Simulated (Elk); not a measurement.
TiRe: single-point calculation

System: TiRe (Pm-3m, 2 atoms in the cell).
Method: DFT, PBEsol, all-electron APW+lo, Dirac cores, scalar-relativistic bands; ground state, no spin polarisation (Elk 11.2.3 (patched build)).

The structure derives from an entry of the Crystallography Open Database.

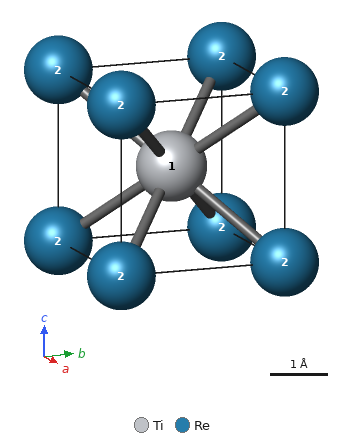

Fig. 1: The structure as given in the input (ball-and-stick view of the cell of the calculation, seen slightly off an axis; atoms are numbered from 1 in the order of the input). Near neighbours in the crystal (not all of them lie inside the picture): Ti has 8 Re at 2.70 Å; Re has 8 Ti at 2.70 Å.

**Input (elk.in)**
```
tasks
  0

xctype
  22

rgkmax
  7.5

gmaxvr
  14.0

lmaxapw
  9

lmaxo
  7

lmaxi
  2

nrmtscf
  1.5

lradstp
  4

nempty
  5

epspot
  1e-06

epsengy
  0.0001

maxscl
  150

swidth
  0.001

sppath
  './'

avec
  5.89216605658 0.00000000000 0.00000000000
  0.00000000000 5.89216605658 0.00000000000
  0.00000000000 0.00000000000 5.89216605658

atoms
  2
  'Ti.in'
  1
  0.500000000000 0.500000000000 0.500000000000   0.000 0.000 0.000
  'Re.in'
  1
  0.000000000000 0.000000000000 0.000000000000   0.000 0.000 0.000

ngridk
  10 10 10
```

Command:
```bash
OMP_NUM_THREADS=1 elk
```

**Standard output**
```
┌─────────────────────────────────┐
│ Elk code version 11.2.3 started │
└─────────────────────────────────┘

Info(readinput): the functional depends on the density's gradient
 twice the muffin-tin radial points are taken where nrmtscf is not given

┌──────────────────┐
│ Current task : 0 │
└──────────────────┘

Info(findsymcrys): atomic basis shift (lattice) :
  0.5000000000      0.5000000000      0.5000000000
See GEOMETRY.OUT for new atomic positions

┌──────────────────┐
│ Elk code stopped │
└──────────────────┘
```

**INFO.OUT (set-up, first and last loops)**
```
┌─────────────────────────┐
│ Elk code version 11.2.3 │
└─────────────────────────┘

All units are atomic (Hartree, Bohr, etc.)

┌─────────────────────────────────────────────────┐
│ Ground-state run starting from atomic densities │
└─────────────────────────────────────────────────┘

Lattice vectors :
   5.892166057       0.000000000       0.000000000
   0.000000000       5.892166057       0.000000000
   0.000000000       0.000000000       5.892166057

Reciprocal lattice vectors :
   1.066362565       0.000000000       0.000000000
   0.000000000       1.066362565       0.000000000
   0.000000000       0.000000000       1.066362565

Unit cell volume      :    204.5619871
Brillouin zone volume :    1.212591924

Muffin-tin inner radius fraction :   0.1000000000E-01

Nuclei treated as point charges

Species : 1 (Ti)
 parameters loaded from : Ti.in
 name : titanium
 nuclear charge    :   -22.00000000
 electronic charge :    22.00000000
 atomic mass :    87256.20317
 muffin-tin radius :    2.170000000
 number of radial points in muffin-tin :    749
 inner part over the whole radius :   0.9455115315E-02
 number on inner part of muffin-tin    :    529
 approximate nuclear radius :   0.6805665174E-04
 number of mesh points to nuclear radius :    260
 atomic positions (lattice), magnetic fields (Cartesian) :
  1 :   0.00000000  0.00000000  0.00000000    0.00000000  0.00000000  0.00000000

Species : 2 (Re)
 parameters loaded from : Re.in
 name : rhenium
 nuclear charge    :   -75.00000000
 electronic charge :    75.00000000
 atomic mass :    339434.5964
 muffin-tin radius :    2.530000000
 number of radial points in muffin-tin :   1049
 inner part over the whole radius :   0.9761469157E-02
 number on inner part of muffin-tin    :    757
 approximate nuclear radius :   0.1014829593E-03
 number of mesh points to nuclear radius :    410
 atomic positions (lattice), magnetic fields (Cartesian) :
  1 :   0.50000000  0.50000000  0.50000000    0.00000000  0.00000000  0.00000000

Total number of atoms per unit cell :    2
Total muffin-tin volume :    110.6367983
 ratio of muffin-tin to unit cell volume :   0.5408472994

Spin treatment :
 spin-unpolarised

Number of Bravais lattice symmetries :   48
Number of crystal symmetries         :   48
Crystal has inversion symmetry
Real symmetric eigensolver will be used

k-point grid :     10    10    10
k-point offset :    0.000000000       0.000000000       0.000000000
k-point set is reduced with full crystal symmetry group
Total number of k-points :       56

Muffin-tin radius times maximum |G+k| :    7.500000000
 using average radius
Maximum |G+k| for APW functions       :    3.191489362
Maximum (1/2)|G+k|²                   :    5.092802173
Maximum |G| for potential and density :    14.00000000
Constant for pseudocharge density :    9
 order of it for each species :   16  16
 order of it for pair densities of each species (exact exchange by exxq0 0: 17) :    9  13
Radial integration step length :    4

G-vector grid sizes :     27    27    27
Number of G-vectors :     9459

Maximum angular momentum used for
 APW functions            :    9
 outer part of muffin-tin :    7
 inner part of muffin-tin :    2

Total nuclear charge    :   -97.00000000
Total core charge       :    56.00000000
Total valence charge    :    41.00000000
Total excess charge     :    0.000000000
Total electronic charge :    97.00000000

Effective Wigner radius, rₛ :   0.7955268888

Number of empty states         :     10
Total number of valence states :     31
Total number of core states    :     56

Third-order local-orbitals added for an l without core states : T
Total number of local-orbitals :     57

Exchange-correlation functional :     22     0     0
 PBEsol, Phys. Rev. Lett. 100, 136406 (2008)
 gradient requirement :    1
 generalised gradient approximation (GGA)

Smearing type :    3
 Fermi-Dirac
Smearing width :   0.1000000000E-02
Effective electronic temperature (K) :    315.7750248

Mixing type :    3
 Broyden mixing, J. Phys. A: Math. Gen. 17, L317 (1984)

Kohn-Sham potential initialised from atomic data

┌──────────────────────────────┐
│ Self-consistent loop started │
└──────────────────────────────┘

┌─────────────────┐
│ Loop number : 1 │
└─────────────────┘

Energies :
 Fermi                       :     0.28713497883835
 sum of occupied eigenvalues :     -10738.659839700
 electron kinetic            :      19751.727390648
 core electron kinetic       :      18996.010068737
 Coulomb                     :     -36949.243148069
 Coulomb potential           :     -30010.236518020
 nuclear-nuclear             :     -1695.4239587032
 electron-nuclear            :     -40535.210796632
 Hartree                     :      5281.3916072667
 Madelung                    :     -21944.124889059
 xc potential                :     -480.15071232814
 exchange                    :     -362.94959561311
 correlation                 :     -6.2298185821475
 electron entropic           :    -0.17262392183195E-03
 total energy                :     -17566.695344240

Charges :
 core                        :    56.00000000
 valence                     :    41.00000000
 interstitial                :    3.979663562
 muffin-tins (core leakage)
  species : 1 (Ti)
   atom 1                    :    19.88167444     ( -0.7304471072E-06)
  species : 2 (Re)
   atom 1                    :    73.13866200     ( -0.6351442536E-06)
 total in muffin-tins        :    93.02033644
 total calculated charge     :    96.99983090
 total charge                :    97.00000000
 error                       :   0.1691037780E-03

[... loops left out ...]

┌──────────────────┐
│ Loop number : 16 │
└──────────────────┘

Energies :
 Fermi                       :     0.42537157458208
 sum of occupied eigenvalues :     -10731.140148057
 electron kinetic            :      19759.806913651
 core electron kinetic       :      18996.817385381
 Coulomb                     :     -36956.296777159
 Coulomb potential           :     -30004.517206358
 nuclear-nuclear             :     -1695.4239587032
 electron-nuclear            :     -40555.412232623
 Hartree                     :      5294.5394141673
 Madelung                    :     -21954.038173980
 xc potential                :     -486.42985535008
 exchange                    :     -363.36575636623
 correlation                 :     -6.2312799725520
 electron entropic           :    -0.89954243373162E-04
 total energy                :     -17566.086989801

Charges :
 core                        :    56.00000000
 valence                     :    41.00000000
 interstitial                :    3.721226271
 muffin-tins (core leakage)
  species : 1 (Ti)
   atom 1                    :    19.97767576     ( -0.7307478089E-06)
  species : 2 (Re)
   atom 1                    :    73.30109797     ( -0.6633876808E-06)
 total in muffin-tins        :    93.27877373
 total calculated charge     :    96.99976626
 total charge                :    97.00000000
 error                       :   0.2337423086E-03

┌──────────────────────────────┐
│ Self-consistent loop stopped │
└──────────────────────────────┘

Wrote STATE.OUT
```

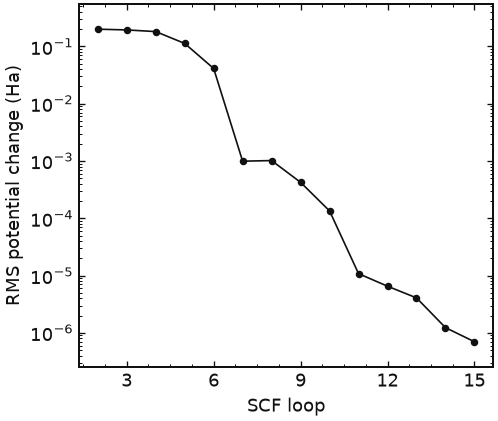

Fig. 2: Convergence of the self-consistent field: RMS potential change against the SCF loop. The residual falls almost steadily, with no more than small rises.

**Key numbers**

- outcome: converged
- space group (tolerance 0.01 Å): Pm-3m (221)
- total energy: −17566.086990 hartree
- Fermi energy: 0.425372 hartree
- hardware: 1 thread of Intel Xeon (Sapphire Rapids), 64 GiB of memory available, shared host
- wall time: 17 s
- peak memory: 0.07 GiB

**Notes**

Spin–orbit coupling is left out, which matters for Re.
